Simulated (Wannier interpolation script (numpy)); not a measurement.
# Rh: orbital against spin Hall effect

Rhodium (Rh) (space group Fm3̄m, No. 225), a = 3.796 Å. Bands with spin–orbit coupling from PBE in the unnamed code were turned into Wannier functions on 6 × 6 × 6 k-points and interpolated to 144 × 144 × 144 for the sum, with Fermi occupations at 300 K. Both curves are the component with angular momentum along z, current along x and field along y. The orbital current counts angular momentum about the atoms, in d and f shells and in the p shells of p-block atoms. Counting the metals' outer p shells too can change it greatly.

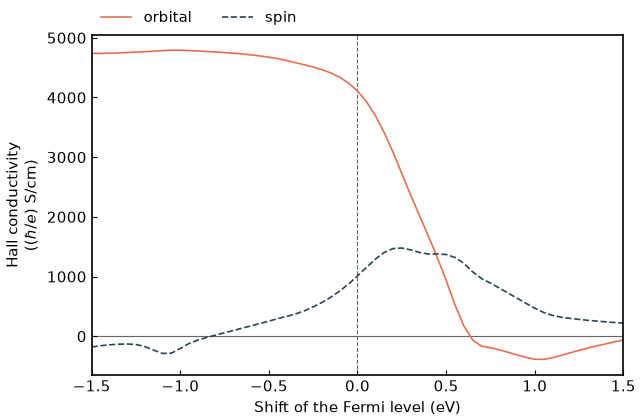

At the Fermi level the orbital Hall conductivity is 4110 (ħ/e) S/cm and the spin Hall conductivity 1010 (ħ/e) S/cm. The orbital part is 4.1 times as large and has the same sign. The shift moves the filling alone; the bands stay those of the pure crystal. The sum holds the intrinsic contribution only, without scattering.

Values given without a source come from calculations.

Measured cost: 54 s on 2 threads of Intel Xeon 6975P-C (Granite Rapids), shared host (Wannier interpolation script, sums over meshes up to 144×144×144, PBE, spin-orbit, Rh, 1 atom, k-mesh 6×6×6, cutoff 960 eV). The earlier runs whose files it reads are not counted.
